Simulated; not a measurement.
# Charge state 0 of Zn_S in ZnS (F-43m)

Aim: the structure, spin and electronic states of Zn_S in ZnS (F-43m) with charge 0. The model is a cell of 54 host atoms with 1 S taken out and 1 Zn put in.

Program: an electronic-structure code. Level of theory: plane-wave PAW DFT, r2SCAN and PBEsol; relaxation and single points of a defect supercell. Results are calculated unless marked as measured.

## (1) The starting structure

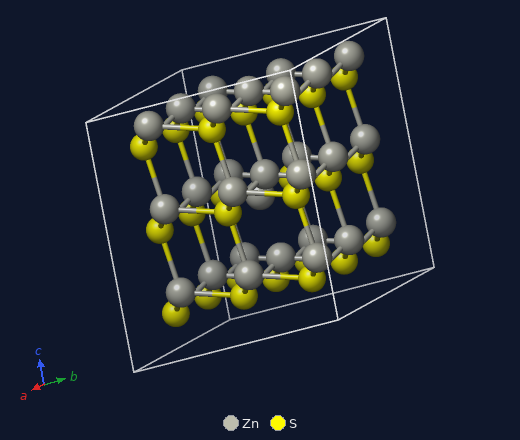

The cell as given, slightly off an axis (zinc light grey, sulfur yellow).

The cell holds 54 atoms: 28 Zn and 26 S. Cell: a = 11.435 Å, b = 11.435 Å, c = 11.435 Å, α = 60.0°, β = 60.0°, γ = 60.0°. It derives from ZnS (space group F-43m). Nearest the centre at fractional (0.250, 0.583, 0.583): Zn10 at 0.00 Å, Zn35 at 2.33 Å, Zn17 at 2.33 Å, Zn29 at 2.33 Å, Zn33 at 2.33 Å, S16 at 3.81 Å, S12 at 3.81 Å, S52 at 3.81 Å.

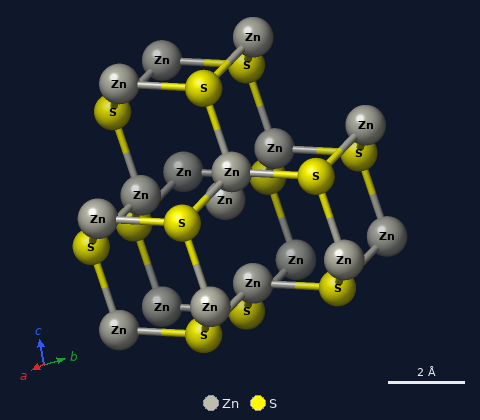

The atoms within 5 Å of the centre.

The host's dielectric constants go in as inputs: 6.09 for the electrons alone, 9.21 with the ions, computed on the host (DFPT, PBEsol, on the r2SCAN cell), and a cell off the functional's own equilibrium shifts the ionic part.

The cell's shortest repeat is 11.4 Å.

## (2) Relaxing the atoms, r2SCAN

Each atom starts 0.05 Å or so off its site in a random direction: a symmetric start keeps its symmetry, and would miss off-centre moves and Jahn–Teller distortions. Forces are taken at one point at (¼, ¼, ¼).

q0.relax/input.yaml

```yaml
crystal:
  lattice:
    - [0.0, 8.08548368, 8.08548368]
    - [8.08548368, 0.0, 8.08548368]
    - [8.08548368, 8.08548368, 0.0]
  atoms:
    - { symbol: Zn, position: [0.0, 0.0, 0.0] }
    - { symbol: S, position: [0.25, 0.25, 0.25] }
    - { symbol: Zn, position: [0.0, 0.0, 0.33333333] }
    - { symbol: S, position: [0.25, 0.25, 0.58333333] }
    - { symbol: Zn, position: [0.0, 0.0, 0.66666667] }
    - { symbol: S, position: [0.25, 0.25, 0.91666667] }
    - { symbol: Zn, position: [0.0, 0.33333333, 0.0] }
    - { symbol: S, position: [0.25, 0.58333333, 0.25] }
    - { symbol: Zn, position: [0.0, 0.33333333, 0.33333333] }
    - { symbol: Zn, position: [0.25, 0.58333333, 0.58333333] }
    - { symbol: Zn, position: [0.0, 0.33333333, 0.66666667] }
    - { symbol: S, position: [0.25, 0.58333333, 0.91666667] }
    - { symbol: Zn, position: [0.0, 0.66666667, 0.0] }
    - { symbol: S, position: [0.25, 0.91666667, 0.25] }
    - { symbol: Zn, position: [0.0, 0.66666667, 0.33333333] }
    - { symbol: S, position: [0.25, 0.91666667, 0.58333333] }
    - { symbol: Zn, position: [0.0, 0.66666667, 0.66666667] }
    - { symbol: S, position: [0.25, 0.91666667, 0.91666667] }
    - { symbol: Zn, position: [0.33333333, 0.0, 0.0] }
    - { symbol: S, position: [0.58333333, 0.25, 0.25] }
    - { symbol: Zn, position: [0.33333333, 0.0, 0.33333333] }
    - { symbol: S, position: [0.58333333, 0.25, 0.58333333] }
    - { symbol: Zn, position: [0.33333333, 0.0, 0.66666667] }
    - { symbol: S, position: [0.58333333, 0.25, 0.91666667] }
    - { symbol: Zn, position: [0.33333333, 0.33333333, 0.0] }
    - { symbol: S, position: [0.58333333, 0.58333333, 0.25] }
    - { symbol: Zn, position: [0.33333333, 0.33333333, 0.33333333] }
    - { symbol: S, position: [0.58333333, 0.58333333, 0.58333333] }
    - { symbol: Zn, position: [0.33333333, 0.33333333, 0.66666667] }
    - { symbol: S, position: [0.58333333, 0.58333333, 0.91666667] }
    - { symbol: Zn, position: [0.33333333, 0.66666667, 0.0] }
    - { symbol: S, position: [0.58333333, 0.91666667, 0.25] }
    - { symbol: Zn, position: [0.33333333, 0.66666667, 0.33333333] }
    - { symbol: S, position: [0.58333333, 0.91666667, 0.58333333] }
    - { symbol: Zn, position: [0.33333333, 0.66666667, 0.66666667] }
    - { symbol: S, position: [0.58333333, 0.91666667, 0.91666667] }
    - { symbol: Zn, position: [0.66666667, 0.0, 0.0] }
    - { symbol: S, position: [0.91666667, 0.25, 0.25] }
    - { symbol: Zn, position: [0.66666667, 0.0, 0.33333333] }
    - { symbol: S, position: [0.91666667, 0.25, 0.58333333] }
    - { symbol: Zn, position: [0.66666667, 0.0, 0.66666667] }
    - { symbol: S, position: [0.91666667, 0.25, 0.91666667] }
    - { symbol: Zn, position: [0.66666667, 0.33333333, 0.0] }
    - { symbol: S, position: [0.91666667, 0.58333333, 0.25] }
    - { symbol: Zn, position: [0.66666667, 0.33333333, 0.33333333] }
    - { symbol: S, position: [0.91666667, 0.58333333, 0.58333333] }
    - { symbol: Zn, position: [0.66666667, 0.33333333, 0.66666667] }
    - { symbol: S, position: [0.91666667, 0.58333333, 0.91666667] }
    - { symbol: Zn, position: [0.66666667, 0.66666667, 0.0] }
    - { symbol: S, position: [0.91666667, 0.91666667, 0.25] }
    - { symbol: Zn, position: [0.66666667, 0.66666667, 0.33333333] }
    - { symbol: S, position: [0.91666667, 0.91666667, 0.58333333] }
    - { symbol: Zn, position: [0.66666667, 0.66666667, 0.66666667] }
    - { symbol: S, position: [0.91666667, 0.91666667, 0.91666667] }
  host:
    repeats: [3, 3, 3]
    atoms:
      - { symbol: Zn, position: [0.0, 0.0, 0.0] }
      - { symbol: S, position: [0.75, 0.75, 0.75] }
basis:
  ecutwfc: 500
  xc_grid: 2
hamiltonian:
  xc: r2scan
  pseudopotentials: { kind: paw, paw: { folder: soft_1 } }
kpoints:
  mp_grid: { grid: [1, 1, 1], shift: [0.25, 0.25, 0.25] }
scf:
  occupations: { method: fixed }
  max_iter: 80
output:
  forces: true
  charged_corrections:
    epsilon: 6.09
    static_epsilon: 9.21
    defect_position: [0.25, 0.583333, 0.583333]
relax:
  f_tol: 0.02
  max_steps: 80
  random_displacement: { amplitude: 0.05, seed: 5135 }
checkpoint:
  write: "../q0.relax.run"
  compress: false
  write_wavefunctions: true
  write_every: 100000
```

On the command line:

```
dft run input.yaml --threads 4 --pin off --max-ram 15073MiB --backend cpu --events-out ev --progress --plain --runs-dir out
```

Numbers of over 12 decimals in the logs are rounded to 6 here.

The log of the run:

```text
[... repeated set-up lines and file paths are left out, and long positions are rounded to six places ...]
Engine: dft, aarch64-unknown-linux-gnu
Pseudopotentials: kind: paw
Pseudopotential: Zn, paw, valence charge 12, recommended cutoff 500 eV (meta_gga), soft_1/Zn.paw
Pseudopotential: S, paw, valence charge 6, recommended cutoff 500 eV (meta_gga), soft_1/S.paw
Functional definition: r2SCAN
  parameter k0 = 0.174
  parameter k1 = 0.065
  parameter a1 = 4.9479
  exchange = r2scan_x(k0 = k0, k1 = k1, a1 = a1)
  correlation = r2scan_c
Crystal: 54 atoms, lattice volume = 1057.178 Å³
Basis set: ecut = 500 eV, 26813 PW (Γ), exchange–correlation on 180×180×180 points (8 copies of the dense FFT grid, shifted against one another)
Bands: 300, of which v1, the nominal top of the filled ones, is band 246 counted from 1 (245 counted from 0)
Symmetry: 1 space group operations
k-points: 1
Non-local potential: Zn, projectors of the file, l = 0: 2, l = 1: 2, l = 2: 3, l = 3: 1
Non-local potential: S, projectors of the file, l = 0: 2, l = 1: 2, l = 2: 1
PAW form: soft (Blöchl's): semilocal exchange-correlation on the pseudo side does not see the compensation charge
PAW frozen core: Zn, regenerated for the run's functional (the file was generated under x = pbe(κ = 0.804, μ = 0.219515), c = pbe(β = 0.066725))
PAW frozen core: S, regenerated for the run's functional (the file was generated under x = pbe(κ = 0.804, μ = 0.219515), c = pbe(β = 0.066725))
PAW one-centre angular grid: Zn, 590 points (default); XC on 160 Gauss nodes
PAW one-centre angular grid: S, 302 points (default); XC on 160 Gauss nodes
Initial density: superposition of atomic densities (chi_scale 0.1, normalization cell, long waves kept (reshape's long-wave potential 0.32 eV rms))
Initial wavefunctions: pseudopotential atomic-orbital guess
Functional: x = r2scan, c = r2scan; τ floored in thin density (d = 2e-4 eV/Å³)
SCF iter   1: F=—  HF=-116716.578189 eV  |F-HF|=—  |Δ(HF+E_count)|=         —  Δρ=5.21e-2  dr2=2.16e1  dr2_τ=3.90e-1  ethr=3.10e-3  ⟨swp⟩=5.0  Hψ=1092  notcnv=0  defer=52
preconditioner: auto → Resta (q_TF=auto, 2.402 Å⁻¹)  ε∞=5.6  [insulator: Δε(μ)=0.211 eV  Ē_g=11.826 eV  n_scr=258 (ndim 8)  ℏωp=25.3 eV  f_vac=0.000  ε∞_Penn≈5.6]
SCF iter   2: F=—  HF=-116714.096678 eV  |F-HF|=—  |Δ(HF+E_count)|=    2.48e0  Δρ=1.89e-2  dr2=4.47e0  dr2_τ=4.42e-2  ethr=3.10e-3  ⟨swp⟩=3.0  Hψ=552  notcnv=0  defer=52
SCF iter   3: F=—  HF=-116714.222224 eV  |F-HF|=—  |Δ(HF+E_count)|=   1.26e-1  Δρ=1.61e-2  dr2=3.81e0  dr2_τ=3.62e-2  ethr=9.08e-4  ⟨swp⟩=3.0  Hψ=474  notcnv=0  defer=52
SCF iter   4: F=—  HF=-116714.049624 eV  |F-HF|=—  |Δ(HF+E_count)|=   1.73e-1  Δρ=6.87e-3  dr2=1.05e0  dr2_τ=2.66e-2  ethr=7.74e-4  ⟨swp⟩=3.0  Hψ=550  notcnv=0  defer=52
SCF iter   5: F=—  HF=-116713.981423 eV  |F-HF|=—  |Δ(HF+E_count)|=   6.82e-2  Δρ=4.57e-3  dr2=4.42e-1  dr2_τ=3.14e-3  ethr=2.12e-4  ⟨swp⟩=3.0  Hψ=339  notcnv=0  defer=52
SCF iter   6: F=—  HF=-116714.026699 eV  |F-HF|=—  |Δ(HF+E_count)|=   4.53e-2  Δρ=8.43e-3  dr2=2.02e0  dr2_τ=1.60e-2  ethr=8.99e-5  ⟨swp⟩=3.0  Hψ=551  notcnv=0  defer=52  recentre
SCF iter   7: F=—  HF=-116713.969609 eV  |F-HF|=—  |Δ(HF+E_count)|=   5.71e-2  Δρ=2.72e-3  dr2=2.07e-1  dr2_τ=1.27e-3  ethr=8.99e-5  ⟨swp⟩=2.0  Hψ=471  notcnv=0  defer=52
SCF iter   8: F=—  HF=-116713.963733 eV  |F-HF|=—  |Δ(HF+E_count)|=   5.88e-3  Δρ=2.47e-3  dr2=1.81e-1  dr2_τ=1.11e-3  ethr=4.21e-5  ⟨swp⟩=2.0  Hψ=252  notcnv=0  defer=52
SCF iter   9: F=—  HF=-116713.981167 eV  |F-HF|=—  |Δ(HF+E_count)|=   1.74e-2  Δρ=7.25e-3  dr2=1.62e0  dr2_τ=1.01e-2  ethr=3.68e-5  ⟨swp⟩=2.0  Hψ=253  notcnv=0  defer=51  recentre
SCF iter  10: F=—  HF=-116713.969298 eV  |F-HF|=—  |Δ(HF+E_count)|=   1.19e-2  Δρ=2.88e-3  dr2=2.56e-1  dr2_τ=1.58e-3  ethr=3.68e-5  ⟨swp⟩=2.0  Hψ=253  notcnv=0  defer=51
SCF iter  11: F=—  HF=-116713.963868 eV  |F-HF|=—  |Δ(HF+E_count)|=   5.43e-3  Δρ=2.14e-3  dr2=1.39e-1  dr2_τ=8.40e-4  ethr=3.68e-5  ⟨swp⟩=1.0  Hψ=250  notcnv=0  defer=50
SCF iter  12: F=—  HF=-116713.962674 eV  |F-HF|=—  |Δ(HF+E_count)|=   1.19e-3  Δρ=2.02e-3  dr2=1.26e-1  dr2_τ=7.82e-4  ethr=2.82e-5  ⟨swp⟩=1.0  Hψ=250  notcnv=0  defer=50
SCF iter  13: F=—  HF=-116713.960974 eV  |F-HF|=—  |Δ(HF+E_count)|=   1.70e-3  Δρ=9.32e-4  dr2=2.38e-2  dr2_τ=1.21e-4  ethr=2.55e-5  ⟨swp⟩=1.0  Hψ=250  notcnv=0  defer=50
SCF iter  14: F=—  HF=-116713.965630 eV  |F-HF|=—  |Δ(HF+E_count)|=   4.66e-3  Δρ=2.94e-3  dr2=2.66e-1  dr2_τ=1.58e-3  ethr=4.84e-6  ⟨swp⟩=2.0  Hψ=253  notcnv=0  defer=50  recentre
SCF iter  15: F=—  HF=-116713.960800 eV  |F-HF|=—  |Δ(HF+E_count)|=   4.83e-3  Δρ=1.24e-3  dr2=4.70e-2  dr2_τ=2.93e-4  ethr=4.84e-6  ⟨swp⟩=2.0  Hψ=330  notcnv=0  defer=50
SCF iter  16: F=—  HF=-116713.960765 eV  |F-HF|=—  |Δ(HF+E_count)|=   3.50e-5  Δρ=1.32e-3  dr2=5.16e-2  dr2_τ=3.01e-4  ethr=4.84e-6  ⟨swp⟩=2.0  Hψ=253  notcnv=0  defer=50
SCF iter  17: F=—  HF=-116713.960516 eV  |F-HF|=—  |Δ(HF+E_count)|=   2.49e-4  Δρ=1.24e-3  dr2=4.16e-2  dr2_τ=2.14e-4  ethr=4.84e-6  ⟨swp⟩=1.0  Hψ=250  notcnv=0  defer=50
SCF iter  18: F=—  HF=-116713.960325 eV  |F-HF|=—  |Δ(HF+E_count)|=   1.91e-4  Δρ=7.16e-4  dr2=1.55e-2  dr2_τ=6.42e-5  ethr=4.84e-6  ⟨swp⟩=1.0  Hψ=250  notcnv=0  defer=50
SCF iter  19: F=—  HF=-116713.960599 eV  |F-HF|=—  |Δ(HF+E_count)|=   2.74e-4  Δρ=1.33e-3  dr2=5.51e-2  dr2_τ=3.79e-4  ethr=3.15e-6  ⟨swp⟩=1.0  Hψ=250  notcnv=0  defer=50  recentre
SCF iter  20: F=—  HF=-116713.960343 eV  |F-HF|=—  |Δ(HF+E_count)|=   2.55e-4  Δρ=5.51e-4  dr2=9.31e-3  dr2_τ=9.04e-5  ethr=3.15e-6  ⟨swp⟩=1.0  Hψ=250  notcnv=0  defer=50
SCF iter  21: F=—  HF=-116713.961011 eV  |F-HF|=—  |Δ(HF+E_count)|=   6.67e-4  Δρ=5.95e-4  dr2=1.10e-2  dr2_τ=2.37e-5  ethr=1.89e-6  ⟨swp⟩=1.0  Hψ=250  notcnv=0  defer=50
SCF iter  22: F=—  HF=-116713.960997 eV  |F-HF|=—  |Δ(HF+E_count)|=   1.33e-5  Δρ=2.75e-4  dr2=2.03e-3  dr2_τ=1.76e-5  ethr=1.89e-6  ⟨swp⟩=1.0  Hψ=250  notcnv=0  defer=50
SCF iter  23: F=—  HF=-116713.961006 eV  |F-HF|=—  |Δ(HF+E_count)|=   8.88e-6  Δρ=3.24e-4  dr2=2.99e-3  dr2_τ=1.22e-5  ethr=4.13e-7  ⟨swp⟩=1.0  Hψ=250  notcnv=0  defer=50
SCF iter  24: F=—  HF=-116713.960999 eV  |F-HF|=—  |Δ(HF+E_count)|=   6.84e-6  Δρ=1.78e-4  dr2=9.44e-4  dr2_τ=8.84e-6  ethr=4.13e-7  ⟨swp⟩=1.0  Hψ=250  notcnv=0  defer=50
SCF iter  25: F=—  HF=-116713.961003 eV  |F-HF|=—  |Δ(HF+E_count)|=   3.66e-6  Δρ=2.57e-4  dr2=1.93e-3  dr2_τ=5.95e-6  ethr=1.92e-7  ⟨swp⟩=1.0  Hψ=250  notcnv=0  defer=50
SCF iter  26: F=—  HF=-116713.960997 eV  |F-HF|=—  |Δ(HF+E_count)|=   5.82e-6  Δρ=4.52e-5  dr2=5.68e-5  dr2_τ=1.42e-7  ethr=1.92e-7  ⟨swp⟩=1.0  Hψ=250  notcnv=0  defer=50
[...]
relax step   1: F+E_penalty+E_count = -116713.96099704 eV  Δ(F+E_penalty+E_count) = +0.000e0 eV  max|allowed force component| = 9.939e-1 eV/Å  Δτ_max = 0.0000 Å  (30 SCF iters, dr2 threshold 1.00e-5 eV, accepted)
[... the SCF cycles and remarks between the steps are left out from here to the last step ...]
relax step   2: F+E_penalty+E_count = -116714.76133848 eV  Δ(F+E_penalty+E_count) = -8.003e-1 eV  max|allowed force component| = 7.073e-1 eV/Å  Δτ_max = 0.1158 Å  (8 SCF iters, dr2 threshold 6.17e-5 eV, accepted)
relax step   3: F+E_penalty+E_count = -116715.20086528 eV  Δ(F+E_penalty+E_count) = -4.395e-1 eV  max|allowed force component| = 3.989e-1 eV/Å  Δτ_max = 0.1961 Å  (8 SCF iters, dr2 threshold 3.13e-5 eV, accepted)
relax step   4: F+E_penalty+E_count = -116715.29679936 eV  Δ(F+E_penalty+E_count) = -9.593e-2 eV  max|allowed force component| = 3.101e-1 eV/Å  Δτ_max = 0.0544 Å  (6 SCF iters, dr2 threshold 5.06e-5 eV, accepted)
relax step   5: F+E_penalty+E_count = -116715.38791519 eV  Δ(F+E_penalty+E_count) = -9.112e-2 eV  max|allowed force component| = 1.499e-1 eV/Å  Δτ_max = 0.1317 Å  (6 SCF iters, dr2 threshold 3.06e-5 eV, accepted)
relax step   6: F+E_penalty+E_count = -116715.41595242 eV  Δ(F+E_penalty+E_count) = -2.804e-2 eV  max|allowed force component| = 1.368e-1 eV/Å  Δτ_max = 0.0786 Å  (6 SCF iters, dr2 threshold 5.26e-6 eV, accepted)
relax step   7: F+E_penalty+E_count = -116715.43797078 eV  Δ(F+E_penalty+E_count) = -2.202e-2 eV  max|allowed force component| = 7.974e-2 eV/Å  Δτ_max = 0.1188 Å  (7 SCF iters, dr2 threshold 4.38e-6 eV, accepted)
relax step   8: F+E_penalty+E_count = -116715.44396875 eV  Δ(F+E_penalty+E_count) = -5.998e-3 eV  max|allowed force component| = 5.249e-2 eV/Å  Δτ_max = 0.0220 Å  (6 SCF iters, dr2 threshold 2.16e-6 eV, accepted)
relax step   9: F+E_penalty+E_count = -116715.41844302 eV  Δ(F+E_penalty+E_count) = +2.553e-2 eV  max|allowed force component| = 1.531e-1 eV/Å  Δτ_max = 0.1797 Å  (9 SCF iters, dr2 threshold 9.35e-7 eV, rejected (line search))
relax step  10: F+E_penalty+E_count = -116715.44787405 eV  Δ(F+E_penalty+E_count) = -3.905e-3 eV  max|allowed force component| = 2.483e-2 eV/Å  Δτ_max = 0.0609 Å  (9 SCF iters, accepted)
SCF iter   1: F=—  HF=-116715.440438 eV  |F-HF|=—  |Δ(HF+E_count)|=         —  Δρ=4.95e-4  dr2=2.07e-3  dr2_τ=7.25e-3  ethr=3.11e-6  ⟨swp⟩=6.0  Hψ=769  notcnv=0  defer=52
SCF iter   2: F=—  HF=-116715.447633 eV  |F-HF|=—  |Δ(HF+E_count)|=   7.19e-3  Δρ=2.49e-4  dr2=2.56e-4  dr2_τ=1.12e-5  ethr=4.21e-7  ⟨swp⟩=3.0  Hψ=645  notcnv=0  defer=52
SCF iter   3: F=—  HF=-116715.447720 eV  |F-HF|=—  |Δ(HF+E_count)|=   8.74e-5  Δρ=1.02e-4  dr2=5.47e-5  dr2_τ=1.26e-6  ethr=5.21e-8  ⟨swp⟩=2.0  Hψ=470  notcnv=0  defer=51
SCF iter   4: F=—  HF=-116715.448405 eV  |F-HF|=—  |Δ(HF+E_count)|=   6.85e-4  Δρ=4.90e-5  dr2=1.50e-5  dr2_τ=1.40e-7  ethr=1.11e-8  ⟨swp⟩=2.0  Hψ=487  notcnv=0  defer=49
SCF iter   5: F=—  HF=-116715.448399 eV  |F-HF|=—  |Δ(HF+E_count)|=   5.67e-6  Δρ=1.19e-5  dr2=2.31e-6  dr2_τ=2.07e-8  ethr=3.04e-9  ⟨swp⟩=2.0  Hψ=471  notcnv=0  defer=49
SCF iter   6: F=-116715.448400 eV  HF=-116715.448400 eV  |F-HF|=1.48e-8  |Δ(HF+E_count)|=   1.45e-7  Δρ=2.68e-6  dr2=8.65e-8  dr2_τ=1.54e-9  ethr=2.03e-11  ⟨swp⟩=4.0  Hψ=1453  notcnv=0
SCF 11 converged in 6 iterations: F = -116715.448400 eV  dr2 = 8.65e-8
relax step  11: F+E_penalty+E_count = -116715.44839962 eV  Δ(F+E_penalty+E_count) = -5.256e-4 eV  max|allowed force component| = 1.683e-2 eV/Å  Δτ_max = 0.0128 Å  (6 SCF iters, accepted)
NSCF: frozen V_eff on 1 k-points
the band table was solved once a step of the walk had ended and its energy, with any forces and stress, was formed, with the checks that follow a solve (1320 applications of the Hamiltonian). They found nothing against the state; [...]
iter 1 solved again at ethr=1.76e-11 eV; its pass at ethr=3.10e-3 eV (dr2=8.64e-8 eV) is discarded
SCF iter   1: F=—  HF=-116715.448400 eV  |F-HF|=—  |Δ(HF+E_count)|=         —  Δρ=2.68e-6  dr2=8.65e-8  dr2_τ=1.54e-9  ethr=1.76e-11  ⟨swp⟩=1.0  Hψ=832  notcnv=0
SCF iter   2: F=-116715.448400 eV  HF=-116715.448400 eV  |F-HF|=1.57e-9  |Δ(HF+E_count)|=   7.19e-9  Δρ=1.27e-6  dr2=3.27e-8  dr2_τ=2.92e-10  ethr=1.76e-11  ⟨swp⟩=4.0  Hψ=977  notcnv=0
SCF 12 converged in 2 iterations: F = -116715.448400 eV  dr2 = 3.27e-8
NSCF: frozen V_eff on 1 k-points
the band table was solved once a step of the walk had ended and its energy, with any forces and stress, was formed, with the checks that follow a solve (921 applications of the Hamiltonian). They found nothing against the state; [...]
SCF converged after 2 iterations
Free energy (F): -116715.448400 eV
Harris-Foulkes:  -116715.448400 eV  (|F-HF|=1.57e-9)
Internal energy: -116715.448400 eV  (E = F + TS)
E sigma→0 (E₀):  -116715.448400 eV
Fermi energy:    6.953501 eV
--- Per-component energies (eV) ---
  E_band       = -24.807944
  E_kinetic    = 6849.146428
  E_local      = -63398.418469  (includes V_loc(G=0)·N_el)
  E_nonlocal   = 24024.011355
  E_hartree    = 24271.636312
  E_xc         = -4142.214906
  E_vxc        = -3755.245803  (∫ρ·V_xc dr)
  E_paw        = -69694.140286  (= ΣΔE_a)
  E_vpaw       = -12470.434753  (= ΣTr[D̂ρ^β])
  E_aug_tail   = 0.002012  (compensation charges beyond the density's cutoff)
  E_vtau       = 182.859223  (kinetic-family band-sum trace: ∫τ·v_τ [+ j·A + Jᵃ·Aᵃ] dr)
  E_ewald      = -34617.503640
  E_core_change = -7.967207  (= ΣΔE_core)
  E_smearing   = -0.000000  (= −TS)
  E_closure    = 0.000000  (closes the sum)
  Σ components = -116715.448400   (vs F -116715.448400, Δ=0.00e0)
--- Forces (eV/Å), atoms counted from 1 ---
  atom   1  Zn     0.00025636    -0.00100417     0.00314907
  atom   2  S      0.00073935    -0.00135879    -0.00397758
  [... 7 atoms left out ...]
  atom  10  Zn     0.00978097     0.01053261    -0.00354262
  [... 1 atom left out ...]
  atom  12  S     -0.00180958    -0.00306473     0.00885464
  [... 3 atoms left out ...]
  atom  16  S      0.00744465     0.00587386     0.00337002
  atom  17  Zn    -0.01683256    -0.00714651    -0.00657482
  [... 10 atoms left out ...]
  atom  28  S      0.00621380     0.00896118     0.00074552
  atom  29  Zn    -0.00497351    -0.01433193    -0.00697666
  [... 3 atoms left out ...]
  atom  33  Zn    -0.00779204    -0.01094496     0.00845930
  [... 1 atom left out ...]
  atom  35  Zn    -0.00350057    -0.00259096    -0.01079035
  [... 12 atoms left out ...]
  atom  48  S      0.00665646     0.00311119    -0.00400939
  [... 3 atoms left out ...]
  atom  52  S      0.00494730    -0.00099081    -0.00764913
  [... 2 atoms left out ...]
  max |Σ_I F_I| component: 2.37e-4 eV/Å
--- Band table (eV) ---
  k-point 0: bands = ["-8.0363", "-7.6710", "-7.4998", "-7.4586", [... 292 left out ...] "12.8226", "12.8621", "12.9082", "12.9485"]
--- Relaxed structure (11 steps of the walk, 10 accepted, 0 SCFs on fresh bases) ---
  F+E_penalty+E_count = -116715.44839962 eV   max|allowed force component| = 1.683e-2 eV/Å
  atoms:
    - { symbol: Zn, position: [-0.000375, -0.002012, 0.000951] }
    - { symbol: S, position: [0.249677, 0.262115, 0.243475] }
    [... 7 atoms left out ...]
    - { symbol: Zn, position: [0.258882, 0.591793, 0.581373] }
    [... 1 atom left out ...]
    - { symbol: S, position: [0.259228, 0.592008, 0.896594] }
    [... 3 atoms left out ...]
    - { symbol: S, position: [0.249644, 0.933767, 0.576252] }
    - { symbol: Zn, position: [0.013471, 0.602783, 0.687518] }
    [... 10 atoms left out ...]
    - { symbol: S, position: [0.600934, 0.582468, 0.576238] }
    - { symbol: Zn, position: [0.270010, 0.346326, 0.687473] }
    [... 3 atoms left out ...]
    - { symbol: Zn, position: [0.355185, 0.688008, 0.316073] }
    [... 1 atom left out ...]
    - { symbol: Zn, position: [0.359409, 0.692252, 0.627580] }
    [... 12 atoms left out ...]
    - { symbol: S, position: [0.915707, 0.574937, 0.927838] }
    [... 3 atoms left out ...]
    - { symbol: S, position: [0.925833, 0.888426, 0.592816] }
    [... 2 atoms left out ...]
```

The job ended after 5.1 min (4 threads of Arm Neoverse V2, shared host; peak memory 2.8 GiB).

(Continued in part 2 of 2.)

[Logs are printed without paths, hosts, clocks, repeated set-up lines and the standing remarks that a program may print on its own settings, such as how far it seeks lower states.]

[Hosts, paths, dates, database ids (printed as entryN), source tags and the programs' standing remarks are cut or masked in the printed files.]

[A defect's name tells the site on which it was built; relaxed atoms can leave that site.]

[For some hosts the program warned that the k-mesh of the response run may be too coarse for force constants and the static dielectric constant; such warnings are not shown here.]
